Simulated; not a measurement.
# Band structure of TlBr

TlBr (space group Pm3̄m, No. 221); a = 3.980 Å. The bands below were taken from an r²SCAN calculation by the program (a plane-wave cutoff of 500 eV and 6 × 6 × 6 k-points). Dots are the computed points. Zero is the top of the valence band.

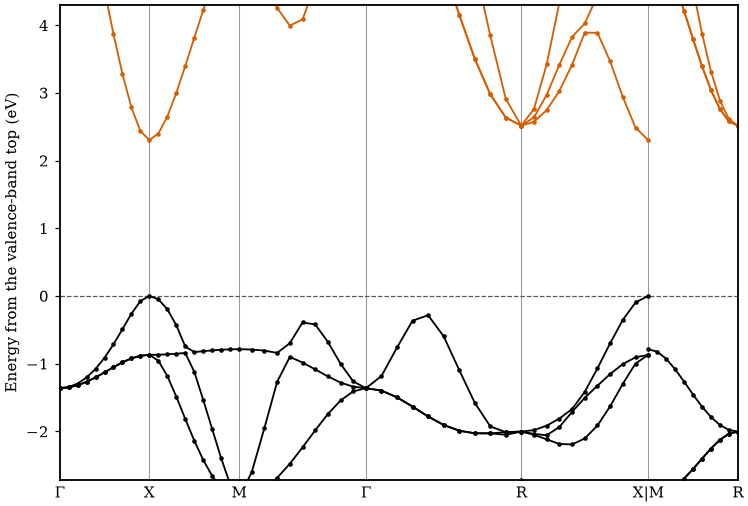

Both band edges lie at X on this path. The smallest gap on the path, 2.30 eV, is a vertical one to within 0.01 eV. No spin–orbit coupling is included, which for Tl changes the bands noticeably.

| point | highest filled (eV) | lowest empty (eV) | difference (eV) |
| --- | --- | --- | --- |
| Γ | −1.36 | 7.54 | 8.90 |
| X | 0.00 | 2.30 | 2.30 |
| M | −0.79 | 5.28 | 6.06 |
| R | −2.00 | 2.51 | 4.52 |

Some of these levels lie outside the frame of the plot.

The run (SCF, optical response and bands, r2SCAN, TlBr, 2 atoms, k-mesh 6×6×6, cutoff 500 eV, dense mesh 8×8×8) took 20 s on 4 threads of Intel Xeon at 2.50GHz (Skylake/Cascade Lake), shared host.
